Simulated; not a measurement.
## Single-point calculation of WSi$_{2}$

WSi$_{2}$ (9 atoms in the cell), computed with DFT PBE, scalar-relativistic, plane waves, PAW, no spin polarisation.

The structure derives from a Materials Project entry. It belongs to a series of runs on one base structure; here: band edges of the strained film's bulk.

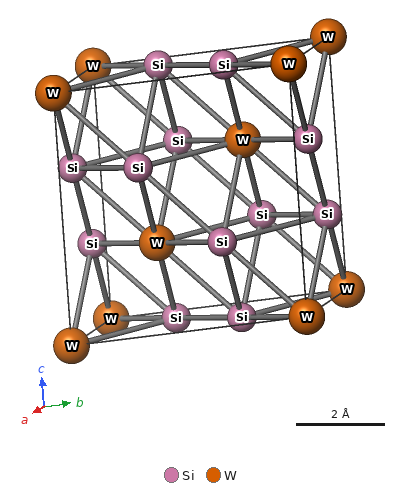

*The structure as given in the input (ball-and-stick view of the reduced cell, seen slightly off an axis). An atom can appear more than once, as a periodic image.*

**Input**
```yaml
crystal:
  lattice:
    - [7.7358807755, 0.0, 0.0]
    - [-3.8679403878, 6.699469158, 0.001237293]
    - [0.0, 2.2335880767, 2.2995318927]
  atoms:
    - { symbol: Si, position: [0.6673769947, 0.6666666667, 0.0] }
    - { symbol: Si, position: [0.3340436614, 0.0, 0.0] }
    - { symbol: Si, position: [0.000710328, 0.3333333333, 0.0] }
    - { symbol: Si, position: [0.999289672, 0.6666666667, 0.0] }
    - { symbol: Si, position: [0.6659563386, 0.0, 0.0] }
    - { symbol: Si, position: [0.3326230053, 0.3333333333, 0.0] }
    - { symbol: W, position: [0.3333333333, 0.6666666667, 0.0] }
    - { symbol: W, position: [0.0, 0.0, 0.0] }
    - { symbol: W, position: [0.6666666667, 0.3333333333, 0.0] }
basis:
  ecutwfc: 420
kpoints:
  mp_grid: { grid: [6, 6, 15] }
hamiltonian:
  xc: pbe
scf:
  occupations: { method: gaussian, width: 0.1 }
output:
  forces: true
  stress: true
  eigenvalues: true
```

Run on 8 threads of Intel Xeon @ 2.50GHz (Skylake/Cascade Lake), 192 GiB of memory available, shared host.

Command:
```bash
dft run input.yaml --threads 8 --pin off --max-ram 28672MiB --backend cpu --events-out ev --progress --plain --runs-dir out
```

**Output**
```
Engine: dft, x86_64-unknown-linux-gnu
Pseudopotentials: kind: paw
Pseudopotential: Si, paw, valence charge 4, recommended cutoff 420 eV (normal), Si.paw
Pseudopotential: W, paw, valence charge 14, recommended cutoff 420 eV (normal), W.paw
Functional definition: PBE
  parameter kappa = 0.804
  parameter beta = 0.06672455060314922
  exchange = pbe_x(kappa = kappa, mu = beta*pi^2/3)
  correlation = pbe_c(beta = beta)
Crystal: 9 atoms, lattice volume = 119.155 Å³
Basis set: ecut = 420 eV, 2333 PW (Γ), exchange–correlation on 108×108×48 points (8 copies of the dense FFT grid, shifted against one another)
Bands: 42, of which v1, the nominal top of the filled ones, is band 33 counted from 1 (32 counted from 0)
Symmetry: 12 space group operations
Space group: C2/m (ITA 12), of the structure as read, at distance tolerance 4.9e-5 Å
k-points: 160 of 540
Non-local potential: Si, projectors of the file, l = 0: 2, l = 1: 2, l = 2: 2
Non-local potential: W, projectors of the file, l = 0: 3, l = 1: 2, l = 2: 2, l = 3: 1
PAW form: soft (Blöchl's): semilocal exchange-correlation on the pseudo side does not see the compensation charge
PAW one-centre angular grid: Si, 110 points (default); XC on 64 Gauss nodes
PAW one-centre angular grid: W, 590 points (default); XC on 64 Gauss nodes
Initial density: superposition of atomic densities (neutral atoms: chi_scale 0, normalization atom), corrected by the library's trained network
Initial wavefunctions: pseudopotential atomic-orbital guess
Functional: x = pbe(κ = 0.804, μ = 0.2195149727645171), c = pbe(β = 0.06672455060314922)
SCF iter   1: F=—  HF=-34972.210455 eV  |F-HF|=—  |Δ(HF+E_count)|=         —  Δρ=3.67e-3  dr2=7.23e-3  ethr=1.77e-3  ⟨swp⟩=7.3  Hψ=30714  notcnv=0  defer=1
preconditioner: auto → Kerker (q_TF=auto, 2.472 Å⁻¹)  [metal: Δε(μ)=0.059 eV  Ē_g=7.716 eV  σ=0.100 eV  W_gap=0.32  n_scr=28 (ndim 8)  ℏωp=22.0 eV  f_vac=0.000  D(μ)=0.62/eV (n_scr^D=0)]
SCF iter   2: F=—  HF=-34972.210270 eV  |F-HF|=—  |Δ(HF+E_count)|=   1.85e-4  Δρ=2.10e-3  dr2=2.97e-3  ethr=1.09e-5  ⟨swp⟩=2.0  Hψ=12687  notcnv=0  defer=4
SCF iter   3: F=—  HF=-34972.210384 eV  |F-HF|=—  |Δ(HF+E_count)|=   1.14e-4  Δρ=4.12e-4  dr2=2.96e-4  ethr=4.50e-6  ⟨swp⟩=2.0  Hψ=9054  notcnv=0  defer=4
SCF iter   4: F=—  HF=-34972.210333 eV  |F-HF|=—  |Δ(HF+E_count)|=   5.11e-5  Δρ=1.49e-4  dr2=3.02e-5  ethr=4.48e-7  ⟨swp⟩=2.1  Hψ=9127  notcnv=0  defer=4
SCF iter   5: F=—  HF=-34972.210316 eV  |F-HF|=—  |Δ(HF+E_count)|=   1.66e-5  Δρ=3.23e-5  dr2=2.36e-6  ethr=4.57e-8  ⟨swp⟩=2.1  Hψ=9451  notcnv=0  defer=4
SCF iter   6: F=—  HF=-34972.210316 eV  |F-HF|=—  |Δ(HF+E_count)|=   4.01e-7  Δρ=1.13e-5  dr2=2.98e-7  ethr=3.58e-9  ⟨swp⟩=2.3  Hψ=8605  notcnv=0  defer=4
SCF iter   7: F=-34972.210316 eV  HF=-34972.210316 eV  |F-HF|=9.20e-9  |Δ(HF+E_count)|=   6.42e-8  Δρ=2.15e-6  dr2=1.09e-8  ethr=1.52e-10  ⟨swp⟩=9.0  Hψ=26396  notcnv=0
SCF 1 converged in 7 iterations: F = -34972.210316 eV  dr2 = 1.09e-8
  greatest PAW one-centre occupation: 0.999 electrons in one spin orbital (limit 2), on the W atom at site 8 (counted from 0), in its partial waves of l = 0
```

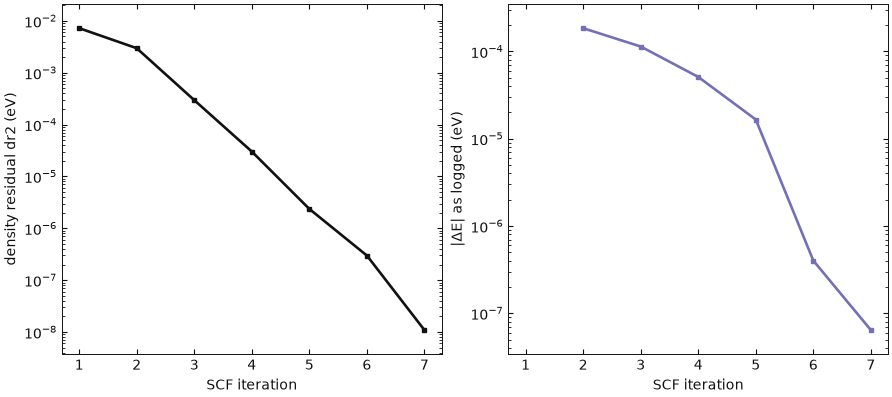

*Convergence of the self-consistent field: density residual dr2 and size of the energy change against the SCF iteration.*

The residual falls at every step.

```
SCF converged after 7 iterations
Free energy (F): -34972.210316 eV
Harris-Foulkes:  -34972.210316 eV  (|F-HF|=9.20e-9)
Internal energy: -34972.207258 eV  (E = F + TS)
E sigma→0 (E₀):  -34972.208787 eV
Entropy (-TS):   -0.003058 eV (-0.340 meV/atom)
Fermi energy:    17.079968 eV
--- Per-component energies (eV) ---
  E_band       = -220.178163
  E_kinetic    = 1630.564178
  E_local      = -2797.932200  (includes V_loc(G=0)·N_el)
  E_nonlocal   = 152.994356
  E_hartree    = 1102.854046
  E_xc         = -1148.369467
  E_vxc        = -1019.172432  (∫ρ·V_xc dr)
  E_paw        = -28765.584024  (= ΣΔE_a)
  E_vpaw       = -392.346164  (= ΣTr[D̂ρ^β])
  E_aug_tail   = -0.000175  (compensation charges beyond the density's cutoff)
  E_ewald      = -5146.733972
  E_smearing   = -0.003058  (= −TS)
  E_closure    = -0.000000  (closes the sum)
  Σ components = -34972.210316   (vs F -34972.210316, Δ=0.00e0)
--- Forces (eV/Å), atoms counted from 1 ---
  atom   1  Si    -0.00077143    -0.00000000     0.00000000
  atom   2  Si    -0.00077143    -0.00000000     0.00000000
  atom   3  Si    -0.00077143    -0.00000000     0.00000000
  atom   4  Si     0.00077143     0.00000000    -0.00000000
  atom   5  Si     0.00077143     0.00000000    -0.00000000
  atom   6  Si     0.00077143     0.00000000    -0.00000000
  atom   7  W      0.00000000     0.00000000     0.00000000
  atom   8  W      0.00000000     0.00000000     0.00000000
  atom   9  W      0.00000000    -0.00000000    -0.00000000
  max |Σ_I F_I| component: 1.39e-17 eV/Å
--- Stress (GPa, compression-positive) ---
       11.438186      -0.000000      -0.000000
       -0.000000      12.613517       0.000215
       -0.000000       0.000215      -0.006240
  P = ⅓ Tr σ = 8.0152 GPa (80.152 kbar)
--- Band table (eV; the first three rows and the last of 160) ---
  k-point 0: bands = ["-56.6502", "-56.6442", "-56.6442", "-21.1128", "-21.1128", "-20.9684", "-20.9635", "-20.9635", "-20.9434", "-20.9408", "-20.9274", "-20.9274", "2.8602", "6.3440", "6.3440", "7.7377", "7.7377", "9.5123", "9.5123", "10.1569", "13.4985", "13.7140", "13.9207", "14.1888", "14.1888", "14.3543", "14.6155", "14.6155", "14.9621", "14.9621", "16.8566", "16.8566", "17.6491", "18.3005", "18.3005", "19.5434", "19.5434", "19.8102", "19.8102", "19.8804", "19.9375", "20.1281"]
  k-point 1: bands = ["-56.6495", "-56.6454", "-56.6426", "-21.1456", "-21.0676", "-20.9690", "-20.9665", "-20.9566", "-20.9531", "-20.9490", "-20.9417", "-20.9332", "3.0005", "5.9915", "6.8793", "7.2824", "7.7989", "9.2249", "10.2817", "10.5264", "13.0346", "13.5842", "13.7598", "13.8178", "13.9690", "14.3392", "14.6635", "14.8445", "15.0071", "15.3259", "16.5631", "16.7277", "16.8697", "17.6773", "18.7981", "18.9952", "19.6900", "19.6951", "20.3281", "20.3590", "20.3637", "20.4391"]
  k-point 2: bands = ["-56.6476", "-56.6460", "-56.6410", "-21.1603", "-21.0181", "-20.9800", "-20.9739", "-20.9721", "-20.9719", "-20.9613", "-20.9578", "-20.9495", "3.4122", "5.8167", "7.0039", "7.1853", "7.6027", "9.8328", "10.6217", "11.7077", "12.4354", "12.8248", "12.8795", "13.5595", "13.9001", "14.2761", "14.3631", "15.3967", "15.4416", "15.4457", "15.7096", "15.7126", "16.4104", "17.1018", "18.5962", "19.0640", "19.5236", "19.8915", "20.0620", "20.5466", "20.8778", "20.8780"]
  k-point 159: bands = ["-56.6498", "-56.6441", "-56.6436", "-21.1177", "-21.1046", "-20.9773", "-20.9582", "-20.9566", "-20.9532", "-20.9416", "-20.9375", "-20.9357", "3.6505", "5.1884", "5.3494", "8.3179", "8.7489", "8.8491", "10.8367", "10.8791", "13.0723", "13.3051", "13.3066", "14.2809", "14.4229", "14.4366", "14.5976", "14.6398", "14.6442", "14.8462", "15.8923", "16.0446", "17.3254", "18.4659", "18.7985", "18.8616", "18.9844", "19.1737", "19.7540", "19.8385", "20.6212", "20.7174"]
```

**Results in brief**

| quantity | value |
| --- | --- |
| outcome | converged |
| space group (tolerance 0.01 Å) | Fmmm (69) |
| electrons treated | 66 |
| free energy | −34972.2103 eV |
| Fermi energy | 17.080 eV |
| gap on the k-point mesh | none (metallic) |
| pressure | 8.02 GPa |
| largest force (length of the vector) | 0.001 eV/Å |
| wall time | 7.8 s (CPU time 55 s) |
| peak memory | 1 GiB |

**Notes**

Spin–orbit coupling is left out, which matters for W.
